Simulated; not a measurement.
# Structure of Pa

Pa (space group I4/mmm, No. 139), with a = 3.929 Å and c = 3.172 Å. Cell and atoms were relaxed with r²SCAN.

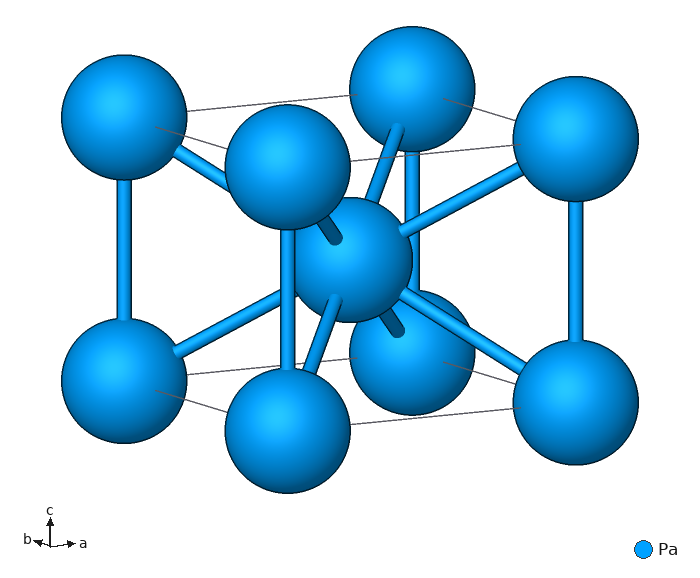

Each Pa has ten Pa neighbours, 3.17–3.20 Å away.

With 2 formula units in a cell of 49.0 Å³ the density is 15.67 g/cm³. The relaxed cell's volume is 1.9 % smaller than the measured one.

Run time: 3.5 min on 2 threads of Arm Neoverse V2, overloaded host (cell relaxation, r2SCAN, Pa, 1 atom, k-mesh 15×15×15, cutoff 500 eV).
